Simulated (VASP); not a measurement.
# How the atoms sit in CsPbBr₃

CsPbBr₃ in the cubic space group Pm3̄m, with a = 5.785 Å. Cell and atoms were relaxed with LDA in VASP.

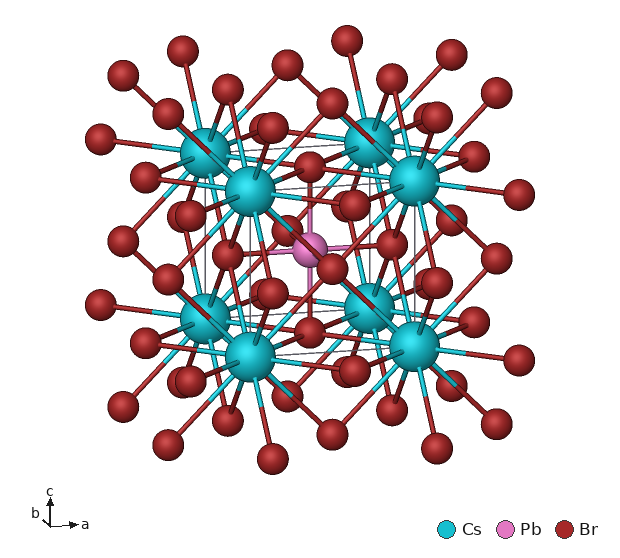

Thin lines mark the conventional cell. Atoms beyond the cell are drawn where they complete the neighbours of those inside.

Each Cs has twelve Br neighbours, 4.09 Å away, at the corners of a regular cuboctahedron. Each Pb has six Br neighbours, 2.89 Å away, at the corners of a regular octahedron. The CsBr₁₂ cuboctahedra share faces and corners with one another. The PbBr₆ octahedra share corners with one another. Each Br is bound to four Cs and two Pb. The bonds link all atoms into one three-dimensional net.

With 1 formula unit in a cell of 193.6 Å³ the density is 4.97 g/cm³.

Measured cost: 12 s on 8 MPI ranks of Intel Xeon 6975P-C (Granite Rapids), shared host (VASP, cell relaxation, LDA, CsPbBr3, 5 atoms, k-mesh 4×4×4, cutoff 450 eV).
